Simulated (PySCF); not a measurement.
# C3H9B: electronic structure in real space

For C3H9B, the scripts below see where an electron leaves and enters, pull one bond apart with RHF, UHF and CASSCF, compute its lowest excited states, localise its valence orbitals and analyse its density (charges, bond critical points, surface potential).

Program: PySCF 2.14.0. Level of theory: levels as typed in each script, gas phase, geometry from GFN2-xTB. These are calculated values, not measurements.

**1. Starting geometry**

SMILES `CB(C)C`, 13 atoms, charge 0, spin multiplicity 1.

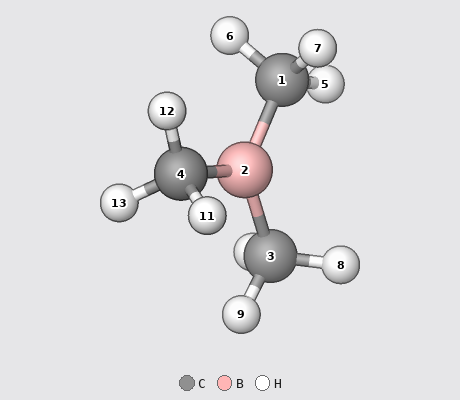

The structure; carbon grey, boron pink, hydrogen white; atoms are numbered from 1 in the order of the file.

Geometry (Å):

```
C    -1.5613    0.2271    0.0000
B     0.0004    0.0000   -0.0002
C     0.9772    1.2385    0.0000
C     0.5839   -1.4656    0.0000
H    -1.8633    1.2716    0.0006
H    -2.0173   -0.2488   -0.8678
H    -2.0173   -0.2488    0.8677
H     0.7931    1.8714    0.8677
H     2.0328    0.9778    0.0006
H     0.7931    1.8714   -0.8678
H     1.2241   -1.6226    0.8677
H    -0.1697   -2.2494    0.0006
H     1.2241   -1.6226   -0.8678
```

**2. Removing and adding an electron (PBE0/aug-cc-pvdz)**

input.py

```python
import numpy as np
from pyscf import gto, scf, dft
from pyscf.scf import atom_ks, atom_hf
from scipy.linalg import block_diag

def solve(mol, dm0=None, hcore=None):
    mf = (dft.UKS if mol.spin else dft.RKS)(mol, xc='pbe0')
    mf.grids.level = 3
    mf = mf.density_fit(auxbasis='def2-universal-jkfit')
    mf.conv_tol, mf.max_cycle = 1e-8, 80
    if hcore is not None:
        mf.get_hcore = lambda *args: hcore
    mf.kernel(dm0)
    if not mf.converged:
        mf = mf.newton().run(mf.mo_coeff, mf.mo_occ, max_cycle=30)
    assert mf.converged, 'SCF not converged'
    return mf

mol = gto.M(atom='''
C     -1.56132     0.22710    -0.00002
B      0.00036     0.00000    -0.00021
C      0.97724     1.23853    -0.00002
C      0.58389    -1.46564    -0.00002
H     -1.86332     1.27165     0.00058
H     -2.01731    -0.24884    -0.86777
H     -2.01731    -0.24884     0.86765
H      0.79305     1.87141     0.86765
H      2.03284     0.97780     0.00058
H      0.79305     1.87141    -0.86777
H      1.22406    -1.62257     0.86765
H     -0.16972    -2.24945     0.00058
H      1.22406    -1.62257    -0.86777
''', basis='aug-cc-pvdz', charge=0, spin=0, verbose=4)
mf = solve(mol)
out = dict(e0=mf.e_tot, dm0=mf.make_rdm1(), c=mf.mo_coeff, occ=mf.mo_occ, eps=mf.mo_energy)
for name, dq, spin in [('cation', 1, 1), ('anion', -1, 1)]:
    ion = mol.copy().set(charge=mol.charge + dq, spin=spin).build()
    mi = solve(ion)
    if spin and dq > 0 and mol.nao < 130:
        c, _, stable, _ = mi.stability(return_status=True)
        if not stable:
            mi = solve(ion, mi.make_rdm1(c, mi.mo_occ))
    print(name, 'vertical energy change / eV', (mi.e_tot - mf.e_tot) * 27.211386)
    out.update({'e_' + name: mi.e_tot, 'dm_' + name: mi.make_rdm1(), 's2_' + name: mi.spin_square()[0], 'eps_' + name: mi.mo_energy, 'occ_' + name: mi.mo_occ})
# spherically averaged free atoms, for the promolecule
atm = atom_ks.get_atm_nrks(mol, xc='pbe0')
pro = block_diag(*[(atm[a[0]][2] * atm[a[0]][3]) @ atm[a[0]][2].T for a in mol._atom])
np.savez('result.npz', pro=pro, **out)
```

Run with:

```console
$ OMP_NUM_THREADS=1 python input.py
```

Output:

```text
[ENV] PYSCF_TMPDIR <dir>
[ENV] PYSCF_MAX_MEMORY 1650
[INPUT] verbose = 4
[INPUT] num. atoms = 13
[INPUT] num. electrons = 32
[INPUT] charge = 0
[INPUT] spin (= nelec alpha-beta = 2S) = 0
[INPUT] symmetry False subgroup None
[INPUT] Mole.unit = angstrom
[INPUT] Symbol           X                Y                Z      unit          X                Y                Z       unit  Magmom
[INPUT]  1 C     -1.561320000000   0.227100000000  -0.000020000000 AA   -2.950467192806   0.429156802889  -0.000037794522 Bohr   0.0
[INPUT]  2 B      0.000360000000   0.000000000000  -0.000210000000 AA    0.000680301405   0.000000000000  -0.000396842486 Bohr   0.0
[INPUT]  3 C      0.977240000000   1.238530000000  -0.000020000000 AA    1.846715957970   2.340482497058  -0.000037794522 Bohr   0.0
[INPUT]  4 C      0.583890000000  -1.465640000000  -0.000020000000 AA    1.103392186872  -2.769658197208  -0.000037794522 Bohr   0.0
[INPUT]  5 H     -1.863320000000   1.271650000000   0.000580000000 AA   -3.521164482425   2.403070226303   0.001096041152 Bohr   0.0
[INPUT]  6 H     -2.017310000000  -0.248840000000  -0.867770000000 AA   -3.812163408346  -0.470239448837  -1.639847639114 Bohr   0.0
[INPUT]  7 H     -2.017310000000  -0.248840000000   0.867650000000 AA   -3.812163408346  -0.470239448837   1.639620871979 Bohr   0.0
[INPUT]  8 H      0.793050000000   1.871410000000   0.867650000000 AA    1.498647303086   3.536452366772   1.639620871979 Bohr   0.0
[INPUT]  9 H      2.032840000000   0.977800000000   0.000580000000 AA    3.841510855061   1.847774204600   0.001096041152 Bohr   0.0
[INPUT] 10 H      0.793050000000   1.871410000000  -0.867770000000 AA    1.498647303086   3.536452366772  -1.639847639114 Bohr   0.0
[INPUT] 11 H      1.224060000000  -1.622570000000   0.867650000000 AA    2.313138160035  -3.066212917936   1.639620871979 Bohr   0.0
[INPUT] 12 H     -0.169720000000  -2.249450000000   0.000580000000 AA   -0.320724317861  -4.250844430903   0.001096041152 Bohr   0.0
[INPUT] 13 H      1.224060000000  -1.622570000000  -0.867770000000 AA    2.313138160035  -3.066212917936  -1.639847639114 Bohr   0.0

nuclear repulsion = 112.543412053222
number of shells = 77
number of NR pGTOs = 239
number of NR cGTOs = 173
basis = aug-cc-pvdz
ecp = {}

******** <class 'pyscf.df.df_jk.DFRKS'> ********
method = DFRKS
initial guess = minao
damping factor = 0
level_shift factor = 0
DIIS = <class 'pyscf.scf.diis.CDIIS'>
diis_start_cycle = 1
diis_space = 8
diis_damp = 0
SCF conv_tol = 1e-08
SCF conv_tol_grad = None
SCF max_cycles = 80
direct_scf = False
XC library pyscf.dft.libxc version 7.0.0
    S. Lehtola, C. Steigemann, M. J.T. Oliveira, and M. A.L. Marques.,  SoftwareX 7, 1–5 (2018)
XC functionals = pbe0
    C. Adamo and V. Barone.,  J. Chem. Phys. 110, 6158 (1999)
    M. Ernzerhof and G. E. Scuseria.,  J. Chem. Phys. 110, 5029 (1999)
radial grids:
    Treutler-Ahlrichs [JCP 102, 346 (1995); DOI:10.1063/1.469408] (M4) radial grids

becke partition: Becke, JCP 88, 2547 (1988); DOI:10.1063/1.454033
pruning grids: <function nwchem_prune at 0x760fcbb93600>
grids dens level: 3
symmetrized grids: False
atomic radii adjust function: <function treutler_atomic_radii_adjust at 0x760fcbb93ba0>
small_rho_cutoff = 0
Set gradient conv threshold to 0.0001
Initial guess from minao.
tot grids = 144672
******** <class 'pyscf.df.df.DF'> ********
auxbasis = def2-universal-jkfit
init E= -144.45156778667
[... the frontier-level lines of each cycle are left out ...]
cycle= 1 E= -144.358070165471  delta_E= 0.0935  |g|= 0.493  |ddm|=  4.9
cycle= 2 E= -144.348567561178  delta_E= 0.0095  |g|= 0.523  |ddm|= 1.14
cycle= 3 E= -144.423950258721  delta_E= -0.0754  |g|= 0.0186  |ddm|= 0.492
cycle= 4 E= -144.424026327886  delta_E= -7.61e-05  |g|= 0.0114  |ddm|= 0.0403
cycle= 5 E= -144.42406509404  delta_E= -3.88e-05  |g|= 0.000393  |ddm|= 0.016
cycle= 6 E= -144.424065147829  delta_E= -5.38e-08  |g|= 6.83e-05  |ddm|= 0.00123
cycle= 7 E= -144.424065149385  delta_E= -1.56e-09  |g|= 9.74e-06  |ddm|= 0.000126
Extra cycle  E= -144.424065149408  delta_E= -2.3e-11  |g|= 5.97e-06  |ddm|= 2.94e-05
converged SCF energy = -144.424065149408

******** <class 'pyscf.df.df_jk.DFUKS'> ********
method = DFUKS
initial guess = minao
damping factor = 0
level_shift factor = 0
DIIS = <class 'pyscf.scf.diis.CDIIS'>
diis_start_cycle = 1
diis_space = 8
diis_damp = 0
SCF conv_tol = 1e-08
SCF conv_tol_grad = None
SCF max_cycles = 80
direct_scf = False
number electrons alpha = 16  beta = 15
XC library pyscf.dft.libxc version 7.0.0
    S. Lehtola, C. Steigemann, M. J.T. Oliveira, and M. A.L. Marques.,  SoftwareX 7, 1–5 (2018)
XC functionals = pbe0
    C. Adamo and V. Barone.,  J. Chem. Phys. 110, 6158 (1999)
    M. Ernzerhof and G. E. Scuseria.,  J. Chem. Phys. 110, 5029 (1999)
radial grids:
    Treutler-Ahlrichs [JCP 102, 346 (1995); DOI:10.1063/1.469408] (M4) radial grids

becke partition: Becke, JCP 88, 2547 (1988); DOI:10.1063/1.454033
pruning grids: <function nwchem_prune at 0x760fcbb93600>
grids dens level: 3
symmetrized grids: False
atomic radii adjust function: <function treutler_atomic_radii_adjust at 0x760fcbb93ba0>
small_rho_cutoff = 0
Set gradient conv threshold to 0.0001
tot grids = 144672
******** <class 'pyscf.df.df.DF'> ********
auxbasis = def2-universal-jkfit
init E= -144.45156778667



cycle= 1 E= -144.007678973149  delta_E= 0.444  |g|= 0.222  |ddm|= 3.42
cycle= 2 E= -144.005375848494  delta_E= 0.0023  |g|= 0.228  |ddm|= 0.521
cycle= 3 E= -144.033436583723  delta_E= -0.0281  |g|= 0.0475  |ddm|= 0.276
cycle= 4 E= -144.034670382991  delta_E= -0.00123  |g|= 0.0139  |ddm|= 0.0566
cycle= 5 E= -144.034793291002  delta_E= -0.000123  |g|= 0.00249  |ddm|= 0.0197
cycle= 6 E= -144.03479936599  delta_E= -6.07e-06  |g|= 0.0011  |ddm|= 0.00594
cycle= 7 E= -144.034801247874  delta_E= -1.88e-06  |g|= 0.00089  |ddm|= 0.00396
cycle= 8 E= -144.034802151587  delta_E= -9.04e-07  |g|= 0.000392  |ddm|= 0.00167
...
cycle= 3 E= -144.392630953033  delta_E= -0.673  |g|= 0.137  |ddm|= 88.9
cycle= 4 E= -144.406399288437  delta_E= -0.0138  |g|= 0.0341  |ddm|= 24.9
cycle= 5 E= -144.407047253683  delta_E= -0.000648  |g|= 0.0183  |ddm|= 11.8
cycle= 6 E= -144.407304993519  delta_E= -0.000258  |g|= 0.00203  |ddm|= 9.39
cycle= 7 E= -144.40731488063  delta_E= -9.89e-06  |g|= 0.000629  |ddm|= 5.07
cycle= 8 E= -144.407316954803  delta_E= -2.07e-06  |g|= 0.000179  |ddm|=  2.8
cycle= 9 E= -144.407317291162  delta_E= -3.36e-07  |g|= 9.04e-05  |ddm|= 0.981
cycle= 10 E= -144.407317388352  delta_E= -9.72e-08  |g|= 5.88e-05  |ddm|= 0.514
cycle= 11 E= -144.407317409611  delta_E= -2.13e-08  |g|= 2.24e-05  |ddm|= 0.199
cycle= 12 E= -144.407317415648  delta_E= -6.04e-09  |g|= 6.27e-06  |ddm|= 0.114
Extra cycle  E= -144.407317416047  delta_E= -3.98e-10  |g|= 4e-06  |ddm|= 0.0102
converged SCF energy = -144.407317416047  <S^2> = 0.75005796  2S+1 = 2.000058
anion vertical energy change / eV 0.4557290371220999
Spherically averaged atomic KS for {'B', 'C', 'H'}

******** <class 'pyscf.scf.atom_ks.AtomSphAverageRKS'> ********
method = AtomSphAverageRKS
initial guess = vsap
damping factor = 0
level_shift factor = 0
diis_start_cycle = 1
diis_space = 12
SCF conv_tol = 1e-09
SCF conv_tol_grad = None
SCF max_cycles = 50
direct_scf = True
direct_scf_tol = 1e-13
XC library pyscf.dft.libxc version 7.0.0
    S. Lehtola, C. Steigemann, M. J.T. Oliveira, and M. A.L. Marques.,  SoftwareX 7, 1–5 (2018)
XC functionals = pbe0
    C. Adamo and V. Barone.,  J. Chem. Phys. 110, 6158 (1999)
    M. Ernzerhof and G. E. Scuseria.,  J. Chem. Phys. 110, 5029 (1999)
radial grids:
    Treutler-Ahlrichs [JCP 102, 346 (1995); DOI:10.1063/1.469408] (M4) radial grids

becke partition: Becke, JCP 88, 2547 (1988); DOI:10.1063/1.454033
pruning grids: <function nwchem_prune at 0x760fcbb93600>
grids dens level: 3
symmetrized grids: False
atomic radii adjust function: <function treutler_atomic_radii_adjust at 0x760fcbb93ba0>
User specified grid scheme (100, 434)
small_rho_cutoff = 0
Set gradient conv threshold to 3.16228e-05
tot grids = 24752
init E= 74.9494706023488
cycle= 1 E= 74.8984005827884  delta_E= -0.0511  |g|=    0  |ddm|= 0.656
cycle= 2 E= 74.8837573265174  delta_E= -0.0146  |g|=    0  |ddm|= 0.45
cycle= 3 E= 74.8686774800313  delta_E= -0.0151  |g|=    0  |ddm|= 0.222
cycle= 4 E= 74.8682808351878  delta_E= -0.000397  |g|=    0  |ddm|= 0.0686
cycle= 5 E= 74.8679592861391  delta_E= -0.000322  |g|=    0  |ddm|= 0.0339
cycle= 6 E= 74.8679486686789  delta_E= -1.06e-05  |g|=    0  |ddm|= 0.0111
cycle= 7 E= 74.8679403032693  delta_E= -8.37e-06  |g|=    0  |ddm|= 0.00551
cycle= 8 E= 74.8679400208037  delta_E= -2.82e-07  |g|=    0  |ddm|= 0.0018
cycle= 9 E= 74.8679397992564  delta_E= -2.22e-07  |g|=    0  |ddm|= 0.000898
cycle= 10 E= 74.8679397917492  delta_E= -7.51e-09  |g|=    0  |ddm|= 0.000293
cycle= 11 E= 74.8679397858654  delta_E= -5.88e-09  |g|=    0  |ddm|= 0.000146
cycle= 12 E= 74.8679397855757  delta_E= -2.9e-10  |g|=    0  |ddm|= 1.55e-05
Extra cycle  E= 74.8679397855343  delta_E= -4.14e-11  |g|=    0  |ddm|= 2.17e-05
Atomic HF for atom  C  converged. SCF energy = 74.8679397855343

******** <class 'pyscf.scf.atom_ks.AtomSphAverageRKS'> ********
method = AtomSphAverageRKS
initial guess = vsap
damping factor = 0
level_shift factor = 0
diis_start_cycle = 1
diis_space = 12
SCF conv_tol = 1e-09
SCF conv_tol_grad = None
SCF max_cycles = 50
direct_scf = True
direct_scf_tol = 1e-13
XC library pyscf.dft.libxc version 7.0.0
    S. Lehtola, C. Steigemann, M. J.T. Oliveira, and M. A.L. Marques.,  SoftwareX 7, 1–5 (2018)
XC functionals = pbe0
    C. Adamo and V. Barone.,  J. Chem. Phys. 110, 6158 (1999)
    M. Ernzerhof and G. E. Scuseria.,  J. Chem. Phys. 110, 5029 (1999)
radial grids:
    Treutler-Ahlrichs [JCP 102, 346 (1995); DOI:10.1063/1.469408] (M4) radial grids

becke partition: Becke, JCP 88, 2547 (1988); DOI:10.1063/1.454033
pruning grids: <function nwchem_prune at 0x760fcbb93600>
grids dens level: 3
symmetrized grids: False
atomic radii adjust function: <function treutler_atomic_radii_adjust at 0x760fcbb93ba0>
User specified grid scheme (100, 434)
small_rho_cutoff = 0
Set gradient conv threshold to 3.16228e-05
tot grids = 24752
init E= 87.9800796418135
cycle= 1 E= 87.9786411593392  delta_E= -0.00144  |g|=    0  |ddm|= 0.0722
cycle= 2 E= 87.978537212711  delta_E= -0.000104  |g|=    0  |ddm|= 0.0338
cycle= 3 E= 87.9785155027542  delta_E= -2.17e-05  |g|=    0  |ddm|= 0.0141
cycle= 4 E= 87.9785107086037  delta_E= -4.79e-06  |g|=    0  |ddm|= 0.0068
cycle= 5 E= 87.9785096504542  delta_E= -1.06e-06  |g|=    0  |ddm|= 0.00318
cycle= 6 E= 87.9785094164986  delta_E= -2.34e-07  |g|=    0  |ddm|= 0.0015
cycle= 7 E= 87.9785093648086  delta_E= -5.17e-08  |g|=    0  |ddm|= 0.000703
cycle= 8 E= 87.9785093533844  delta_E= -1.14e-08  |g|=    0  |ddm|= 0.000331
cycle= 9 E= 87.9785093508599  delta_E= -2.52e-09  |g|=    0  |ddm|= 0.000155
cycle= 10 E= 87.9785093501631  delta_E= -6.97e-10  |g|=    0  |ddm|= 4.15e-05
Extra cycle  E= 87.978509350148  delta_E= -1.51e-11  |g|=    0  |ddm|= 1.2e-05
Atomic HF for atom  B  converged. SCF energy = 87.978509350148

******** <class 'pyscf.scf.atom_ks.AtomSphAverageRKS'> ********
method = AtomSphAverageRKS
initial guess = vsap
damping factor = 0
level_shift factor = 0
diis_start_cycle = 1
diis_space = 12
SCF conv_tol = 1e-09
SCF conv_tol_grad = None
SCF max_cycles = 50
direct_scf = True
direct_scf_tol = 1e-13
XC library pyscf.dft.libxc version 7.0.0
    S. Lehtola, C. Steigemann, M. J.T. Oliveira, and M. A.L. Marques.,  SoftwareX 7, 1–5 (2018)
XC functionals = pbe0
    C. Adamo and V. Barone.,  J. Chem. Phys. 110, 6158 (1999)
    M. Ernzerhof and G. E. Scuseria.,  J. Chem. Phys. 110, 5029 (1999)
radial grids:
    Treutler-Ahlrichs [JCP 102, 346 (1995); DOI:10.1063/1.469408] (M4) radial grids

becke partition: Becke, JCP 88, 2547 (1988); DOI:10.1063/1.454033
pruning grids: <function nwchem_prune at 0x760fcbb93600>
grids dens level: 3
symmetrized grids: False
atomic radii adjust function: <function treutler_atomic_radii_adjust at 0x760fcbb93ba0>
User specified grid scheme (100, 434)
small_rho_cutoff = 0
Set gradient conv threshold to 3.16228e-05
tot grids = 26240
init E= 112.127471768869
cycle= 1 E= 112.108208650725  delta_E= -0.0193  |g|=    0  |ddm|= 0.303
cycle= 2 E= 112.107934506865  delta_E= -0.000274  |g|=    0  |ddm|= 0.0341
cycle= 3 E= 112.107931187042  delta_E= -3.32e-06  |g|=    0  |ddm|= 0.00388
cycle= 4 E= 112.107931148191  delta_E= -3.89e-08  |g|=    0  |ddm|= 0.000402
cycle= 5 E= 112.107931147737  delta_E= -4.55e-10  |g|=    0  |ddm|= 4.49e-05
Extra cycle  E= 112.107931147731  delta_E= -5.33e-12  |g|=    0  |ddm|= 4.71e-06
Atomic HF for atom  H  converged. SCF energy = 112.107931147731
```

Run time: 2 min. Hardware: 1 thread of Intel Xeon Platinum 8259CL at 2.50GHz (Skylake/Cascade Lake), shared host; peak memory 0.77 GiB.

The free atoms at the end serve only for the promolecule density; their printed energies are not used.

(Continued in part 2 of 4.)
